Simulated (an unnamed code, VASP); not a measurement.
**Cross-check of LaC2 between VASP and the unnamed code**

Aim: how closely do two programs agree when they are given the same cell, functional and k mesh?

Method: plane waves, with VASP 6.6.1 beside it; relaxation of cell and atoms at PBE, in the unnamed code.

### 1. Set-up

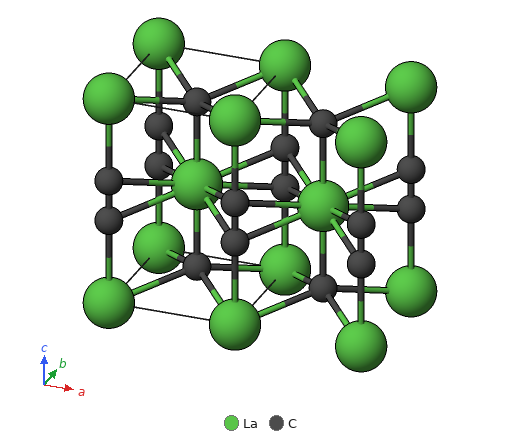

Start, viewed from a free direction; lanthanum green, carbon dark grey. 2×1×1 cells are drawn. This picture shows the conventional cell, with its axes. Some periodic images of atoms are drawn too.

### 2. VASP: relaxation of cell and atoms, PBE

The relaxed volume is the usual yardstick between codes: its relative difference is about their pressure difference at one cell divided by the bulk modulus.

Lines of VASP's logs that name or quote its potential files are left out.

INCAR

```
SYSTEM = LaC2
PREC = Accurate
ENCUT = 520
EDIFF = 1E-06
NELM = 100
ISMEAR = 1
SIGMA = 0.1
LREAL = .FALSE.
ALGO = Normal
GGA = PE
NBANDS = 15
LORBIT = 11
LWAVE = .FALSE.
LCHARG = .FALSE.
KPAR = 2
IBRION = 2
NSW = 50
ISIF = 3
EDIFFG = -0.01
```

POSCAR

```
LaC2
1.0
   -1.9670000000      1.9670000000      3.2860000000
    1.9670000000     -1.9670000000      3.2860000000
    1.9670000000      1.9670000000     -3.2860000000
La C
1 2
Direct
    0.0000000000      0.0000000000      0.0000000000
    0.5970000000      0.5970000000      0.0000000000
    0.4030000000      0.4030000000      0.0000000000
```

KPOINTS

```
Automatic mesh
0
Gamma
10 10 10
0 0 0
```

Potentials, in the order of the species: La and C (PBE family, release 64).

On the command line:

```console
> mpirun -np 2 vasp_std
```

Numbers of over 12 decimals in the logs are rounded to 6 here.

The program printed:

```text
[banner, memory and clock lines left out]
running    2 mpi-ranks, on    1 nodes
 distrk:  each k-point on    1 cores,    2 groups
 distr:  one band on    1 cores,    1 groups

 POSCAR found type information on POSCAR LaC
 POSCAR found :  2 types and       3 ions
 LDA part: xc-table for (Slater+PW92), standard interpolation
 POSCAR, INCAR and KPOINTS ok, starting setup
 FFT: planning ... GRIDC
 FFT: planning ... GRID_SOFT
 FFT: planning ... GRID
 WAVECAR not read
 entering main loop
       N       E                     dE             d eps       ncg     rms          rms(c)
DAV:   1     0.166438573548E+03    0.16644E+03   -0.71375E+03  3076   0.169E+03
DAV:   2    -0.109418280736E+01   -0.16753E+03   -0.16012E+03  4368   0.255E+02
DAV:   3    -0.254866951684E+02   -0.24393E+02   -0.23007E+02  5148   0.129E+02
DAV:   4    -0.265912241160E+02   -0.11045E+01   -0.11012E+01  4824   0.274E+01
DAV:   5    -0.266535590451E+02   -0.62335E-01   -0.62082E-01  4872   0.567E+00    0.854E+00
DAV:   6    -0.238611197862E+02    0.27924E+01   -0.10982E+01  4786   0.194E+01    0.389E+00
DAV:   7    -0.238164343710E+02    0.44685E-01   -0.12686E+00  4734   0.743E+00    0.212E+00
DAV:   8    -0.238157059623E+02    0.72841E-03   -0.24933E-01  5457   0.494E+00    0.523E-01
DAV:   9    -0.238098667525E+02    0.58392E-02   -0.49793E-02  5358   0.184E+00    0.156E-01
DAV:  10    -0.238098876581E+02   -0.20906E-04   -0.34645E-03  5076   0.509E-01    0.492E-02
DAV:  11    -0.238099468601E+02   -0.59202E-04   -0.20450E-04  4823   0.116E-01    0.295E-02
DAV:  12    -0.238099595783E+02   -0.12718E-04   -0.62786E-05  5366   0.830E-02    0.595E-03
DAV:  13    -0.238099597614E+02   -0.18313E-06   -0.77152E-06  4898   0.281E-02
   1 F= -.23809960E+02 E0= -.23809586E+02  d E =-.238100E+02
[...]
2 F= -.23317161E+02 E0= -.23317070E+02  d E =0.492798E+00
[...]
3 F= -.23825044E+02 E0= -.23824807E+02  d E =-.150845E-01
[...]
4 F= -.23825385E+02 E0= -.23825131E+02  d E =-.154256E-01
[...]
5 F= -.23825396E+02 E0= -.23825138E+02  d E =-.154362E-01
[...]
6 F= -.23826217E+02 E0= -.23825987E+02  d E =-.820827E-03
 trial-energy change:   -0.000821  1 .order   -0.000812   -0.001404   -0.000221
 step:   0.9685(harm=  0.9758)  dis= 0.00177  next Energy=   -23.826236 (dE=-0.841E-03)
 bond charge predicted
       N       E                     dE             d eps       ncg     rms          rms(c)
DAV:   1    -0.238263281564E+02   -0.11089E-03   -0.43127E-03  4890   0.110E+00    0.419E-02
DAV:   2    -0.238262628836E+02    0.65273E-04   -0.13372E-04  4763   0.127E-01    0.210E-02
DAV:   3    -0.238262408894E+02    0.21994E-04   -0.79675E-05  5295   0.971E-02    0.580E-03
DAV:   4    -0.238262404680E+02    0.42145E-06   -0.26387E-06  4130   0.149E-02
   7 F= -.23826240E+02 E0= -.23826012E+02  d E =-.844539E-03
 curvature:  -0.49 expect dE=-0.902E-05 dE for cont linesearch -0.717E-06
 trial: gam=-0.01437 g(F)=  0.136E-05 g(S)=  0.171E-04 ort = 0.501E-04 (trialstep = 0.852E+00)
 search vector abs. value=  0.173E-04
 reached required accuracy - stopping structural energy minimisation
```

Parts of OUTCAR (step 2):

```text
ion  position               nearest neighbor table
   1  0.000  0.000  0.000-   2 2.65   3 2.65   2 2.85   3 2.85   2 2.85   2 2.85   2 2.85   3 2.85
                             3 2.85   3 2.85
   2  0.597  0.597  0.000-   3 1.27   1 2.65   1 2.85   1 2.85   1 2.85   1 2.85
   3  0.403  0.403  0.000-   2 1.27   1 2.65   1 2.85   1 2.85   1 2.85   1 2.85

  LATTYP: Found a body centered tetragonal cell.
 ALAT       =     3.9340000000
 C/A-ratio  =     1.6705643111

 Subroutine GETGRP returns: Found 16 space group operations
 (whereof 16 operations were pure point group operations)

The static configuration has the point symmetry D_4h.

 Found    102 irreducible k-points:

   k-points           NKPTS =    102   k-points in BZ     NKDIM =    102   number of bands    NBANDS=     15

   dimension x,y,z NGX =    32 NGY =   32 NGZ =   32
   dimension x,y,z NGXF=    64 NGYF=   64 NGZF=   64

   ENCUT  =  520.0 eV  38.22 Ry    6.18 a.u.   8.01  8.01  8.01*2*pi/ulx,y,z

   NELECT =      19.0000    total number of electrons

 k-points in reciprocal lattice and weights: Automatic mesh
   0.00000000  0.00000000  0.00000000       0.001
   0.10000000 -0.00000000  0.00000000       0.008
   0.20000000 -0.00000000  0.00000000       0.008
   0.30000000  0.00000000  0.00000000       0.008
   0.40000000  0.00000000  0.00000000       0.008
   0.50000000 -0.00000000  0.00000000       0.004
   0.10000000  0.10000000  0.00000000       0.008
   0.20000000  0.10000000  0.00000000       0.016
   0.30000000  0.10000000  0.00000000       0.016
[...]
-0.40000000 -0.40000000  0.40000000       0.002
   0.50000000  0.50000000  0.50000000       0.001

 average (electrostatic) potential at core
       1 -96.6661       2 -47.2824       3 -47.2824

 E-fermi :   7.2992

 k-point     1 :       0.0000    0.0000    0.0000
  band No.  band energies     occupation
    ...
      7       2.5265      2.00000
      8       4.0973      2.00000
      9       4.0973      2.00000
     10       7.1982      2.05227
     11       7.1982      2.05227
     12       7.8971     -0.00000
     13       9.1910     -0.00000
     14       9.7901      0.00000
     15       9.8494      0.00000

 k-point     2 :       0.1000   -0.0000    0.0000
  band No.  band energies     occupation
    ...
      6       1.8675      2.00000
      7       2.9733      2.00000
      8       3.9324      2.00000
      9       3.9335      2.00000
     10       7.2322      1.89763
     11       7.3333      0.45839
     12       8.0365     -0.00000
     13       9.3077      0.00000
     14       9.7958      0.00000
     15       9.8307      0.00000

 k-point     3 :       0.2000   -0.0000    0.0000
  band No.  band energies     occupation
    ...
      5      -6.8160      2.00000
      6       1.3987      2.00000
      7       3.1934      2.00000
      8       3.5536      2.00000
      9       3.8756      2.00000
     10       7.3840     -0.00275
     11       7.7027     -0.00000
     12       8.4338     -0.00000
     13       9.5223      0.00000
     14       9.7625      0.00000
    ...

  Total        0.0169359      0.0169359      0.0220822      0.0000000      0.0000000      0.0000000
  in kB        0.5299615      0.5299615      0.6910020      0.0000000      0.0000000      0.0000000
  external PRESSURE =       0.5836417 kB  Pullay stress =       0.0000000 kB

  energy-cutoff  :      520.00
  volume of cell :       51.20
      direct lattice vectors                 reciprocal lattice vectors
    -1.973405824  1.973405824  3.286863502     0.000000000  0.253369071  0.152120707
     1.973405824 -1.973405824  3.286863502     0.253369071  0.000000000  0.152120707
     1.973405824  1.973405824 -3.286863502     0.253369071  0.253369071  0.000000000

 POSITION                                       TOTAL-FORCE (eV/Angst)
 -----------------------------------------------------------------------------------
      0.00000     -0.00000      0.00000         0.000000      0.000000      0.000000
      0.00000      0.00000      3.93548         0.000000      0.000000      0.003757
      0.00000      0.00000      2.63824        -0.000000     -0.000000     -0.003757
 -----------------------------------------------------------------------------------
    total drift:                               -0.000000      0.000000      0.000000

  FREE ENERGIE OF THE ION-ELECTRON SYSTEM (eV)
  ---------------------------------------------------
  free  energy   TOTEN  =       -23.8262404680 eV

  energy  without entropy=      -23.8255565045  energy(sigma->0) =      -23.82601248

 reached required accuracy - stopping structural energy minimisation

 total charge
# of ion       s       p       d       f       tot
--------------------------------------------------
    1        2.010   5.684   0.638   0.163   8.495
    2        0.922   1.569   0.000   0.000   2.491
    3        0.922   1.569   0.000   0.000   2.491
--------------------------------------------------
tot          3.854   8.822   0.638   0.163  13.476

[... 3 further parts left out ...]
```

CONTCAR:

```
LaC2
   1.00000000000000
    -1.9734058238548797    1.9734058238548797    3.2868635015246705
     1.9734058238548797   -1.9734058238548797    3.2868635015246705
     1.9734058238548797    1.9734058238548797   -3.2868635015246705
  La              C
     1     2
Direct
     0.0000000000000000    0.0000000000000000    0.0000000000000000
     0.5986685204006099    0.5986685204006099    0.0000000000000000
     0.4013314795993901    0.4013314795993901    0.0000000000000000
```

### 3. The unnamed code: relaxation of cell and atoms, PBE

The unnamed code runs on its default PAW (the set named soft_2) files.

The same cell, functional, mesh and smearing now go to the unnamed code, which takes its cutoff from its data sets.

input.yaml

```yaml
crystal:
  lattice:
    - [-1.967, 1.967, 3.286]
    - [1.967, -1.967, 3.286]
    - [1.967, 1.967, -3.286]
  atoms:
    - { symbol: La, position: [0.0, 0.0, 0.0] }
    - { symbol: C, position: [0.597, 0.597, 0.0] }
    - { symbol: C, position: [0.403, 0.403, 0.0] }
hamiltonian:
  xc: pbe
  pseudopotentials: { kind: paw }
kpoints:
  mp_grid: { grid: [10, 10, 10] }
scf:
  occupations: { method: methfessel_paxton, width: 0.1 }
relax:
  f_tol: 0.01
  max_steps: 60
  cell: { stress_tol: 0.05 }
output:
  forces: true
  stress: true
```

On the command line:

```console
> dft run input.yaml --threads 4 --pin off --max-ram 9216MiB --backend cpu --events-out ev --progress --plain --runs-dir out
```

The program printed:

```text
Engine: dft, aarch64-unknown-linux-gnu
Pseudopotentials: kind: paw
Pseudopotential: La, paw, valence charge 11, recommended cutoff 420 eV (normal), La.paw
Pseudopotential: C, paw, valence charge 4, recommended cutoff 420 eV (normal), C.paw
Functional definition: PBE
  parameter kappa = 0.804
  parameter beta = 0.066725
  exchange = pbe_x(kappa = kappa, mu = beta*pi^2/3)
  correlation = pbe_c(beta = beta)
Crystal: 3 atoms, lattice volume = 50.855 Å³
Basis set: ecut = 420 eV, 1007 PW (Γ), exchange–correlation on 60×60×60 points (8 copies of the dense FFT grid, shifted against one another)
Bands: 14, of which v1, the nominal top of the filled ones, is band 10 counted from 1 (9 counted from 0)
Symmetry: 16 space group operations
Space group: I4/mmm (ITA 139), of the structure as read, at distance tolerance 3.7e-5 Å
k-points: 102 of 1000
Non-local potential: La, projectors of the file, l = 0: 3, l = 1: 2, l = 2: 2, l = 3: 3
Non-local potential: C, projectors of the file, l = 0: 2, l = 1: 2, l = 2: 1
PAW form: soft (Blöchl's): semilocal exchange-correlation on the pseudo side does not see the compensation charge
PAW one-centre angular grid: La, 590 points (default); XC on 64 Gauss nodes
PAW one-centre angular grid: C, 110 points (default); XC on 64 Gauss nodes
Initial density: superposition of atomic densities (neutral atoms: chi_scale 0, normalization atom), corrected by the library's trained network
Initial wavefunctions: pseudopotential atomic-orbital guess
Functional: x = pbe(κ = 0.804, μ = 0.219515), c = pbe(β = 0.066725)
SCF iter   1: F=—  HF=-6752.450690 eV  |F-HF|=—  |Δ(HF+E_count)|=         —  Δρ=2.65e-3  dr2=6.27e-3  ethr=1.77e-3  ⟨swp⟩=4.1  Hψ=6587  notcnv=0
preconditioner: auto → Kerker (q_TF=auto, 2.315 Å⁻¹)  [metal: Δε(μ)=0.012 eV  Ē_g=11.378 eV  σ=0.100 eV  W_gap=0.10  n_scr=14 (ndim 8)  ℏωp=21.5 eV  f_vac=0.000  D(μ)=1.56/eV (n_scr^D=14)]
SCF iter   2: F=—  HF=-6752.450887 eV  |F-HF|=—  |Δ(HF+E_count)|=   1.97e-4  S|Δr|=    0.00e0  Δρ=1.26e-3  dr2=1.19e-3  ethr=3.30e-5  ⟨swp⟩=2.6  Hψ=3431  notcnv=0  defer=25
SCF iter   3: F=—  HF=-6752.451555 eV  |F-HF|=—  |Δ(HF+E_count)|=   6.68e-4  S|Δr|=    0.00e0  Δρ=4.65e-4  dr2=1.23e-4  ethr=6.25e-6  ⟨swp⟩=2.0  Hψ=1912  notcnv=0  defer=25
SCF iter   4: F=—  HF=-6752.451588 eV  |F-HF|=—  |Δ(HF+E_count)|=   3.35e-5  S|Δr|=    0.00e0  Δρ=9.04e-5  dr2=4.79e-6  ethr=6.45e-7  ⟨swp⟩=2.4  Hψ=2267  notcnv=0  defer=25
SCF iter   5: F=—  HF=-6752.451588 eV  |F-HF|=—  |Δ(HF+E_count)|=   2.28e-7  S|Δr|=    0.00e0  Δρ=2.75e-5  dr2=4.97e-7  ethr=2.52e-8  ⟨swp⟩=2.3  Hψ=2112  notcnv=0  defer=25
SCF iter   6: F=-6752.451588 eV  HF=-6752.451588 eV  |F-HF|=1.25e-8  |Δ(HF+E_count)|=   2.35e-7  S|Δr|=    0.00e0  Δρ=6.55e-6  dr2=2.54e-8  ethr=5.26e-10  ⟨swp⟩=5.0  Hψ=5274  notcnv=0
SCF 1 converged in 6 iterations: F = -6752.451588 eV  dr2 = 2.54e-8
  greatest PAW one-centre occupation: 0.972 electrons in one spin orbital (limit 2), on the La atom at site 0 (counted from 0), in its partial waves of l = 0
relax step   1: F+E_penalty+E_count = -6752.45158839 eV  Δ(F+E_penalty+E_count) = +0.000e0 eV  max|allowed force component| = 1.259e0 eV/Å  Δτ_max = 0.0000 Å  P = +2.228 GPa  Ω = 50.855 Å³  (6 SCF iters, dr2 threshold 1.00e-7 eV, accepted)
[...]
relax step   2: F+E_penalty+E_count = -6752.45874772 eV  Δ(F+E_penalty+E_count) = -7.159e-3 eV  max|allowed force component| = 3.443e-1 eV/Å  Δτ_max = 0.0070 Å  P = -0.722 GPa  Ω = 52.081 Å³  energy of the carried Pulay correction = -1.508e-3 eV  (5 SCF iters, dr2 threshold 3.00e-7 eV, accepted)
[...]
relax step   3: F+E_penalty+E_count = -6752.46443600 eV  Δ(F+E_penalty+E_count) = -5.688e-3 eV  max|allowed force component| = 3.203e-2 eV/Å  Δτ_max = 0.0027 Å  P = +0.077 GPa  Ω = 51.315 Å³  energy of the carried Pulay correction = -5.694e-4 eV  (5 SCF iters, dr2 threshold 3.00e-7 eV, accepted)
[...]
relax step   4: F+E_penalty+E_count = -6752.46450125 eV  Δ(F+E_penalty+E_count) = -6.525e-5 eV  max|allowed force component| = 2.085e-3 eV/Å  Δτ_max = 0.0001 Å  P = +0.025 GPa  Ω = 51.303 Å³  energy of the carried Pulay correction = -5.553e-4 eV  (3 SCF iters, dr2 threshold 3.00e-7 eV, accepted)
[...]
relax step   5: F+E_penalty+E_count = -6752.46449282 eV  Δ(F+E_penalty+E_count) = +8.429e-6 eV  max|allowed force component| = 5.064e-5 eV/Å  Δτ_max = 0.0001 Å  P = +0.001 GPa  Ω = 51.312 Å³  energy of the carried Pulay correction = -5.655e-4 eV  (4 SCF iters, dr2 threshold 1.18e-8 eV, accepted)
[...]
relax step   6: F+E_penalty+E_count = -6752.46508125 eV  Δ(F+E_penalty+E_count) = -5.884e-4 eV  max|allowed force component| = 4.999e-4 eV/Å  Δτ_max = 0.0000 Å  P = +0.012 GPa  Ω = 51.312 Å³  stress off target by 2.37e-2 GPa  SCF on the basis re-selected at this cell (its energy is not comparable with the rows above)  (5 SCF iters)
basis re-selected at this cell: Δ(F+E_penalty+E_count) = -5.884e-4 eV, ΔP = +0.012 GPa vs the last step (what re-selecting the basis moved, of the pressure what is left beyond the Pulay correction that the steps carried, after the strain that the cell walked since its last selection, with what the two solves' SCF thresholds leave and, on support functions, any second-order correction that the steps lacked; it is no m [...]
SCF converged after 5 iterations
Stability not checked: this state was not tested for a lower state beside it, because cold or Methfessel-Paxton smearing, or corrected tetrahedra, fill the levels in a way that the test cannot read (fill_not_monotonic; see scf.lower_state_search)
Free energy (F): -6752.465081 eV
Harris-Foulkes:  -6752.465081 eV  (|F-HF|=9.09e-13)
Internal energy: -6752.464381 eV  (E = F + TS)
E sigma→0 (E₀):  -6752.464906 eV
Entropy (-TS):   -0.000700 eV (-0.233 meV/atom)
Fermi energy:    10.361468 eV
--- Per-component energies (eV) ---
  E_band       = -29.568366
  E_kinetic    = 364.929518
  E_local      = -515.085381  (includes V_loc(G=0)·N_el)
  E_nonlocal   = 151.735868
  E_hartree    = 155.093396
  E_xc         = -234.218382
  E_vxc        = -264.821189  (∫ρ·V_xc dr)
  E_paw        = -5614.541395  (= ΣΔE_a)
  E_vpaw       = -76.513978  (= ΣTr[D̂ρ^β])
  E_aug_tail   = 0.000013  (compensation charges beyond the density's cutoff)
  E_ewald      = -1060.378019
  E_smearing   = -0.000700  (= −TS)
  E_closure    = 0.000000  (closes the sum)
  Σ components = -6752.465081   (vs F -6752.465081, Δ=0.00e0)
--- Forces (eV/Å), atoms counted from 1 ---
  atom   1  La     0.00000000     0.00000000     0.00000000
  atom   2  C      0.00000000    -0.00000000    -0.00049989
  atom   3  C      0.00000000     0.00000000     0.00049989
  max |Σ_I F_I| component: 2.78e-17 eV/Å
--- Stress (GPa, compression-positive) ---
        0.023727       0.000000       0.000000
        0.000000       0.023727      -0.000000
        0.000000       0.000000      -0.010457
  P = ⅓ Tr σ = 0.0123 GPa (0.123 kbar)
--- Relaxed structure (5 steps of the walk, 5 accepted, 1 SCFs on fresh bases) ---
  F+E_penalty+E_count = -6752.46508125 eV   max|allowed force component| = 4.999e-4 eV/Å   (the final SCF, on the basis selected at the relaxed cell)
  cell:  # Å, volume = 51.3116 Å³
    - [-1.975080, 1.975080, 3.288408]
    - [1.975080, -1.975080, 3.288408]
    - [1.975080, 1.975080, -3.288408]
  atoms:
    - { symbol: La, position: [1.2991619154478616e-19, 1.2991619154478611e-19, 0] }
    - { symbol: C, position: [0.598448, 0.598448, 0] }
    - { symbol: C, position: [0.401552, 0.401552, 0] }
```

The job ended after 6.6 s (4 threads of Arm Neoverse V1, shared host; peak memory 0.41 GiB; 24 s of CPU time).

### 4. Differences

Known differences besides the PAW data sets themselves: both relaxations stop at a tolerance, which leaves soft axes loose, and VASP keeps its plane-wave basis; the cutoff is 420 eV in the unnamed code and 520 eV in VASP; VASP leaves aspherical gradient terms in its spheres out (LASPH is not set), the unnamed code keeps them; the unnamed code adds a Pulay correction to the stress that steers its cell, VASP none. Total energies have different zeros and are not compared.

Both answers:

| quantity | unnamed code | VASP | difference |
| --- | --- | --- | --- |
| volume (Å³) | 51.31 | 51.20 | +0.22 % |
| edge a after relaxation, in the typed setting (Å) | 4.315 | 4.312 | +0.06 % |

The walks stopped with 0.01 GPa left in the unnamed code and 0.06 GPa in VASP; each walk ends within a tolerance, so the volume difference is uncertain by about these residues over the bulk modulus, most in soft cells.

### 5. Outcome

* difference in volume (relaxation of cell and atoms, PBE): 0.22 %

**Reading.** The difference in volume is 0.22 % (relaxation of cell and atoms, PBE), within the 1.2 % picked in this series as the mark of a large difference, as far as the stopping tolerances let one tell. Differences of this kind measure data sets and numerical settings, not the functional's error against experiment.

[Lines on the potential files, build, host, timing and source positions are cut from VASP's logs without a mark.]

[Logs are printed without paths, hosts, clocks, repeated set-up lines and the standing remarks that a program may print on its own settings, such as how far it seeks lower states.]

[Hosts, paths, dates, database ids (printed as entryN), source tags and the programs' standing remarks are cut or masked in the printed files.]
